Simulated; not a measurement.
Al2Cu: geometry relaxation (part 1 of 2)

System: Al2Cu (9 atoms in the cell).
Method: DFT r2SCAN, scalar-relativistic, plane waves, PAW, no spin polarisation.

The structure derives from a Materials Project entry. It belongs to a series of runs on one base structure; here: 0 of 6 Al sites taken by Y, cell and atoms relaxed. Figures and captions count atoms from 1; the log counts them from 0 in places.

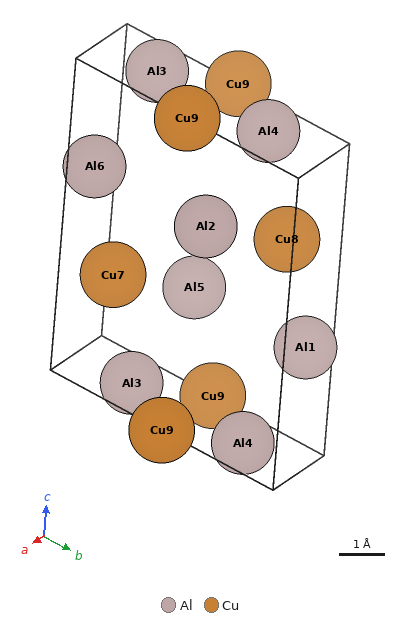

Fig. 1: The structure as given in the input (spheres-only view of the cell of the calculation, seen slightly off an axis; atoms are numbered from 1 in the order of the input). An atom can appear more than once, as a periodic image.

The input
```yaml
crystal:
  lattice:
    - [4.0547150338, 0.0, 0.0]
    - [0.0, 0.0, -5.7339750272]
    - [-2.0273575169, 6.0820725507, 2.8669875136]
  atoms:
    - { symbol: Al, position: [0.1666666667, 0.9166666667, 0.3333333333] }
    - { symbol: Al, position: [0.8333333333, 0.5833333333, 0.6666666667] }
    - { symbol: Al, position: [0.5, 0.25, 0.0] }
    - { symbol: Al, position: [0.5, 0.75, 1.0] }
    - { symbol: Al, position: [0.1666666667, 0.4166666667, 0.3333333333] }
    - { symbol: Al, position: [0.8333333333, 0.0833333333, 0.6666666667] }
    - { symbol: Cu, position: [0.6666666667, 0.1666666667, 0.3333333333] }
    - { symbol: Cu, position: [0.3333333333, 0.8333333333, 0.6666666667] }
    - { symbol: Cu, position: [1.0, 0.5, 0.0] }
basis:
  ecutwfc: 500
kpoints:
  mp_grid: { grid: [8, 8, 8] }
hamiltonian:
  xc: r2scan
scf:
  occupations: { method: gaussian, width: 0.1 }
output:
  forces: true
  stress: true
  eigenvalues: true
relax:
  adjacent_minimum: "off"
  f_tol: 0.015
  max_steps: 60
  cell: { stress_tol: 0.15 }
```

Run on 2 threads of Intel Xeon @ 2.50GHz (Skylake/Cascade Lake), 189 GiB of memory available, shared host.

Run as:
```bash
dft run input.yaml --threads 2 --pin off --max-ram 5120MiB --backend cpu --events-out ev --progress --plain --runs-dir out
```

Output
```
Engine: dft, x86_64-unknown-linux-gnu
Pseudopotentials: kind: paw
Pseudopotential: Al, paw, valence charge 3, recommended cutoff 500 eV (meta_gga), Al.paw
Pseudopotential: Cu, paw, valence charge 19, recommended cutoff 500 eV (meta_gga), Cu.paw
Functional definition: r2SCAN
  parameter k0 = 0.174
  parameter k1 = 0.065
  parameter a1 = 4.9479
  exchange = r2scan_x(k0 = k0, k1 = k1, a1 = a1)
  correlation = r2scan_c
Crystal: 9 atoms, lattice volume = 141.406 Å³
Basis set: ecut = 500 eV, 3635 PW (Γ), exchange–correlation on 120×180×216 points (64 copies of the dense FFT grid, shifted against one another)
Bands: 47, of which v1, the nominal top of the filled ones, is band 38 counted from 1 (37 counted from 0)
Symmetry: 24 space group operations
Space group: I4/mmm (ITA 139), of the structure as read, at distance tolerance 5.2e-5 Å
k-points: 95 of 512
Non-local potential: Al, projectors of the file, l = 0: 2, l = 1: 2, l = 2: 1
Non-local potential: Cu, projectors of the file, l = 0: 3, l = 1: 2, l = 2: 3, l = 3: 1
PAW form: soft (Blöchl's): semilocal exchange-correlation on the pseudo side does not see the compensation charge
PAW frozen core: Al, regenerated for the run's functional (the file was generated under x = pbe(κ = 0.804, μ = 0.2195149727645171), c = pbe(β = 0.06672455060314922))
PAW frozen core: Cu, regenerated for the run's functional (the file was generated under x = pbe(κ = 0.804, μ = 0.2195149727645171), c = pbe(β = 0.06672455060314922))
PAW one-centre angular grid: Al, 302 points (default); XC on 160 Gauss nodes
PAW one-centre angular grid: Cu, 590 points (default); XC on 160 Gauss nodes
Initial density: superposition of atomic densities (neutral atoms: chi_scale 0, normalization atom), corrected by the library's trained network
Initial wavefunctions: pseudopotential atomic-orbital guess
Functional: x = r2scan, c = r2scan; τ floored in thin density (d = 2e-4 eV/Å³)
SCF iter   1: F=—  HF=-23138.080891 eV  |F-HF|=—  |Δ(HF+E_count)|=         —  Δρ=2.30e-2  dr2=5.35e-1  dr2_τ=3.38e-2  ethr=1.77e-3  ⟨swp⟩=9.5  Hψ=20657  notcnv=0  defer=18
preconditioner: auto → Kerker (q_TF=auto, 2.455 Å⁻¹)  [metal: Δε(μ)=0.069 eV  Ē_g=7.970 eV  σ=0.100 eV  W_gap=0.38  n_scr=38 (ndim 8)  ℏωp=22.3 eV  f_vac=0.001  D(μ)=1.96/eV (n_scr^D=6)]
SCF iter   2: F=—  HF=-23138.174104 eV  |F-HF|=—  |Δ(HF+E_count)|=   9.32e-2  Δρ=1.86e-2  dr2=2.46e-1  dr2_τ=2.74e-3  ethr=7.14e-4  ⟨swp⟩=2.3  Hψ=7959  notcnv=0  defer=313
SCF iter   3: F=—  HF=-23138.097809 eV  |F-HF|=—  |Δ(HF+E_count)|=   7.63e-2  Δρ=4.35e-3  dr2=3.49e-2  dr2_τ=8.76e-5  ethr=3.28e-4  ⟨swp⟩=2.0  Hψ=6821  notcnv=0  defer=313
SCF iter   4: F=—  HF=-23138.088856 eV  |F-HF|=—  |Δ(HF+E_count)|=   8.95e-3  Δρ=1.37e-3  dr2=1.73e-3  dr2_τ=2.76e-5  ethr=4.66e-5  ⟨swp⟩=2.1  Hψ=7475  notcnv=0  defer=310
SCF iter   5: F=—  HF=-23138.089172 eV  |F-HF|=—  |Δ(HF+E_count)|=   3.16e-4  Δρ=6.11e-4  dr2=5.18e-4  dr2_τ=2.07e-6  ethr=2.31e-6  ⟨swp⟩=2.0  Hψ=5633  notcnv=0  defer=310
SCF iter   6: F=—  HF=-23138.089122 eV  |F-HF|=—  |Δ(HF+E_count)|=   4.99e-5  Δρ=2.33e-4  dr2=1.06e-4  dr2_τ=3.24e-7  ethr=6.91e-7  ⟨swp⟩=2.0  Hψ=6660  notcnv=0  defer=310
SCF iter   7: F=—  HF=-23138.089115 eV  |F-HF|=—  |Δ(HF+E_count)|=   7.40e-6  Δρ=7.65e-5  dr2=1.20e-5  dr2_τ=3.12e-8  ethr=1.42e-7  ⟨swp⟩=1.9  Hψ=6250  notcnv=0  defer=310
SCF iter   8: F=—  HF=-23138.089077 eV  |F-HF|=—  |Δ(HF+E_count)|=   3.81e-5  Δρ=2.03e-5  dr2=8.60e-7  dr2_τ=2.96e-9  ethr=1.60e-8  ⟨swp⟩=2.5  Hψ=6376  notcnv=0  defer=310
SCF iter   9: F=-23138.089077 eV  HF=-23138.089077 eV  |F-HF|=9.95e-9  |Δ(HF+E_count)|=   1.34e-7  Δρ=2.83e-6  dr2=2.15e-8  dr2_τ=4.47e-11  ethr=1.33e-10  ⟨swp⟩=8.6  Hψ=18650  notcnv=0
SCF 1 converged in 9 iterations: F = -23138.089077 eV  dr2 = 2.15e-8
  greatest PAW one-centre occupation: 1.000 electrons in one spin orbital (limit 2), on the Cu atom at site 8 (counted from 0), in its partial waves of l = 0
relax step   1: F+E_penalty+E_count = -23138.08907668 eV  Δ(F+E_penalty+E_count) = +0.000e0 eV  max|allowed force component| = 5.473e-3 eV/Å  Δτ_max = 0.0000 Å  P = -0.012 GPa  Ω = 141.406 Å³  (9 SCF iters, dr2 threshold 1.00e-7 eV, accepted)
Crystal: 9 atoms, lattice volume = 141.394 Å³
Initial density: handed on by an earlier stage of this run
Initial wavefunctions: those handed on with the density
iter 1 solved again at ethr=1.70e-8 eV; its pass at ethr=3.10e-3 eV (dr2=1.28e-5 eV) is discarded
SCF iter   1: F=—  HF=-23138.089231 eV  |F-HF|=—  |Δ(HF+E_count)|=         —  Δρ=1.05e-4  dr2=9.83e-6  dr2_τ=1.96e-4  ethr=1.70e-8  ⟨swp⟩=3.0  Hψ=22824  notcnv=0
preconditioner: auto → Kerker (q_TF=auto, 2.455 Å⁻¹)  [metal: Δε(μ)=0.042 eV  Ē_g=7.789 eV  σ=0.100 eV  W_gap=0.23  n_scr=38 (ndim 8)  ℏωp=22.3 eV  f_vac=0.000  D(μ)=1.92/eV (n_scr^D=6)]
SCF iter   2: F=—  HF=-23138.089482 eV  |F-HF|=—  |Δ(HF+E_count)|=   2.51e-4  Δρ=8.92e-5  dr2=8.27e-6  dr2_τ=1.16e-7  ethr=1.31e-8  ⟨swp⟩=2.1  Hψ=8048  notcnv=0
SCF iter   3: F=—  HF=-23138.089488 eV  |F-HF|=—  |Δ(HF+E_count)|=   5.96e-6  Δρ=6.70e-5  dr2=4.37e-6  dr2_τ=3.74e-8  ethr=1.10e-8  ⟨swp⟩=2.0  Hψ=6723  notcnv=0
SCF iter   4: F=—  HF=-23138.089491 eV  |F-HF|=—  |Δ(HF+E_count)|=   3.03e-6  Δρ=8.69e-5  dr2=6.53e-6  dr2_τ=4.26e-8  ethr=5.82e-9  ⟨swp⟩=2.0  Hψ=7556  notcnv=0
SCF iter   5: F=—  HF=-23138.089490 eV  |F-HF|=—  |Δ(HF+E_count)|=   1.25e-6  Δρ=2.86e-5  dr2=7.34e-7  dr2_τ=9.07e-9  ethr=5.82e-9  ⟨swp⟩=2.0  Hψ=5731  notcnv=0
SCF iter   6: F=-23138.089489 eV  HF=-23138.089489 eV  |F-HF|=9.32e-9  |Δ(HF+E_count)|=   1.16e-7  Δρ=4.53e-6  dr2=1.96e-8  dr2_τ=3.88e-10  ethr=2.21e-10  ⟨swp⟩=3.4  Hψ=16902  notcnv=0
SCF 2 converged in 6 iterations: F = -23138.089489 eV  dr2 = 1.96e-8
relax step   2: F+E_penalty+E_count = -23138.08948938 eV  Δ(F+E_penalty+E_count) = -4.127e-4 eV  max|allowed force component| = 2.188e-3 eV/Å  Δτ_max = 0.0028 Å  P = -0.003 GPa  Ω = 141.394 Å³  energy of the carried Pulay correction = +1.948e-6 eV  (6 SCF iters, dr2 threshold 1.66e-7 eV, accepted)
Initial wavefunctions: pseudopotential atomic-orbital guess (no wavefunctions were taken with the density)
iter 1 solved again at ethr=2.67e-7 eV; its pass at ethr=3.10e-3 eV (dr2=2.00e-4 eV) is discarded
SCF iter   1: F=—  HF=-23138.089524 eV  |F-HF|=—  |Δ(HF+E_count)|=         —  Δρ=5.67e-6  dr2=2.11e-8  dr2_τ=6.09e-9  ethr=2.67e-7  ⟨swp⟩=3.0  Hψ=31160  notcnv=0
eigensolver tolerance schedule: the retry pair's looser diagonalisation over-reported the residual by 9503.28 of it (diagonalisation noise at 4.53 of the residual, at the tolerance the schedule requests for it); recorded, not acted on — ethr = c·dr2/N_el stays at c = 1.0e-1
preconditioner: auto → Kerker (q_TF=auto, 2.455 Å⁻¹)  [metal: Δε(μ)=0.041 eV  Ē_g=7.789 eV  σ=0.100 eV  W_gap=0.23  n_scr=38 (ndim 8)  ℏωp=22.3 eV  f_vac=0.000  D(μ)=1.92/eV (n_scr^D=6)]
SCF iter   2: F=—  HF=-23138.089485 eV  |F-HF|=—  |Δ(HF+E_count)|=   3.94e-5  Δρ=5.68e-6  dr2=2.56e-8  dr2_τ=9.83e-10  ethr=2.81e-11  ⟨swp⟩=2.8  Hψ=9087  notcnv=0
SCF iter   3: F=—  HF=-23138.089485 eV  |F-HF|=—  |Δ(HF+E_count)|=   1.55e-9  Δρ=2.35e-6  dr2=4.22e-9  dr2_τ=4.66e-10  ethr=2.81e-11  ⟨swp⟩=2.1  Hψ=6441  notcnv=0
SCF iter   4: F=-23138.089485 eV  HF=-23138.089485 eV  |F-HF|=3.64e-12  |Δ(HF+E_count)|=   2.43e-9  Δρ=8.01e-7  dr2=6.11e-10  dr2_τ=2.16e-11  ethr=1.08e-12  ⟨swp⟩=4.9  Hψ=17712  notcnv=0
SCF 3 converged in 4 iterations: F = -23138.089485 eV  dr2 = 6.11e-10
relax step   3: F+E_penalty+E_count = -23138.08948499 eV  Δ(F+E_penalty+E_count) = +4.390e-6 eV  max|allowed force component| = 2.173e-3 eV/Å  Δτ_max = 0.0000 Å  P = -0.003 GPa  Ω = 141.394 Å³  stress off target by 2.64e-2 GPa  SCF on the basis re-selected at this cell (its energy is not comparable with the rows above)  (4 SCF iters)
```

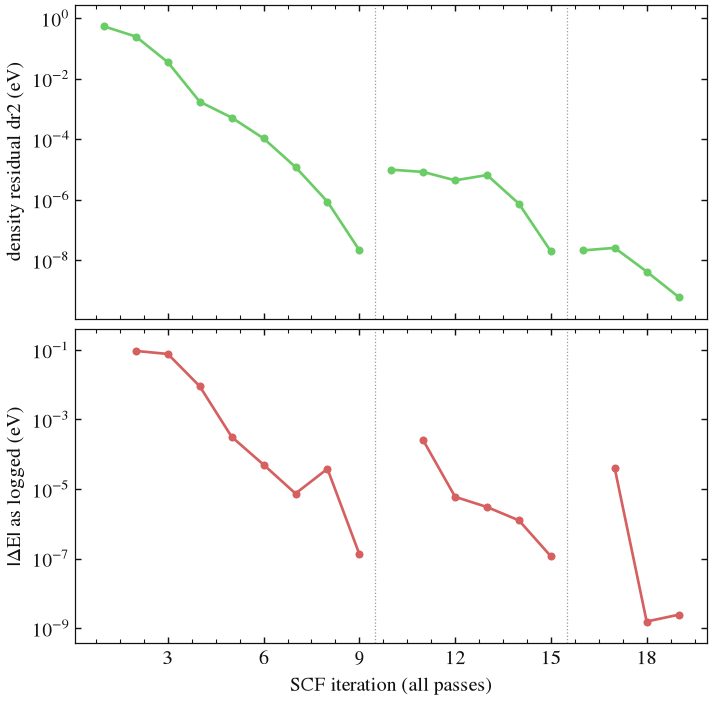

Fig. 2: Convergence of the self-consistent field: density residual dr2 and size of the energy change against the SCF iteration. The dotted lines part the SCF passes of the relaxation: geometry steps, rejected trials and re-solves on a re-selected basis. The passes take 9, 6 and 4 iterations.

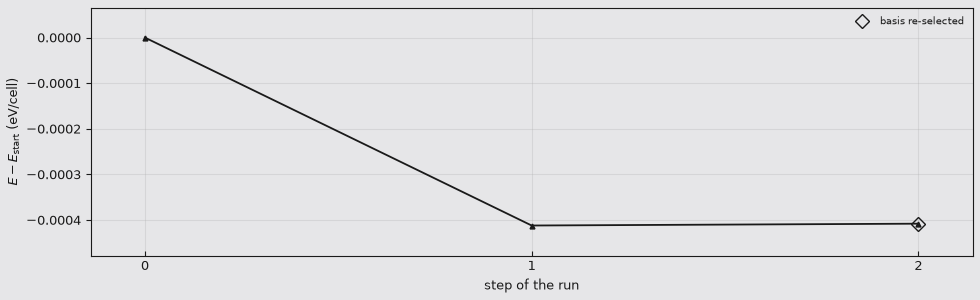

Fig. 3: Progress of the relaxation, step by step (the first geometry is step 0 here and step 1 in the log). The atoms keep their places relative to the cell (all moves are under 0.005 Å). The space group (tolerance 0.01 Å) goes from Fm-3m (No. 225) to Immm (No. 71). After 1 geometry step the energy has fallen by 0.4 meV per cell of the calculation. Largest force component: 0.0055 eV/Å at the start, 0.0022 eV/Å at the end. Pressure: −0.01 GPa at the start and 0.00 GPa at the end. A last SCF at the same geometry on a re-selected plane-wave basis shifts the energy by +0.0 meV per cell of the calculation.

Run time: the r2SCAN cell relaxation behind this (9 atoms in its input) took 3.5 min of wall time on 2 threads of Intel Xeon at 2.5 GHz (Skylake/Cascade Lake). The machine was shared, and the program was a development build.
